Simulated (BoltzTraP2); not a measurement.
# SnSe₂: Seebeck coefficient across the gap

SnSe₂ in the trigonal space group P3̄m1, a = 3.811 Å and c = 6.136 Å. Bands from the unnamed code with PBE and spin–orbit coupling, interpolated and summed by BoltzTraP2 with a constant relaxation time.

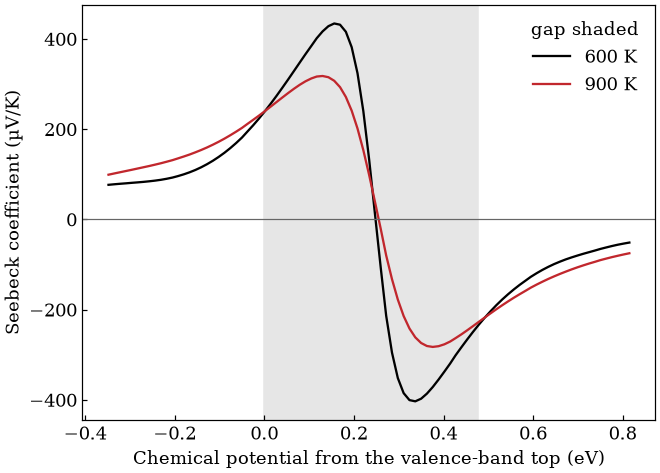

At 600 K S reaches 434 µV/K on the hole side of the gap and −404 µV/K on the electron side. It passes through zero at 0.25 eV, where the parts of holes and electrons cancel, close to the middle of the gap. The rule of Goldsmid and Sharp, E_g ≈ 2e|S|T at the largest |S|, gives 0.52 eV; the gap of these bands is 0.48 eV. PBE tends to make gaps too small, and the peaks with them.

Unless a measurement is named, the values are calculated.

Measured cost of this study's runs, whether or not they are used above (PBE, spin-orbit, SnSe2, 3 atoms), all on 4 threads of Arm Neoverse V1, shared host:

| program | run | k-mesh | cutoff | dense mesh | wall time |
| --- | --- | --- | --- | --- | --- |
| unnamed code | SCF | 9×9×6 | 420 eV | – | 17 s |
| unnamed code | SCF, dense-mesh levels and bands, from a saved state | 9×9×6 | 420 eV | 18×18×8 | 1.8 min |
| BoltzTraP2 | BoltzTraP2 interpolation and integration | – | – | 18×18×8 | 5 s |
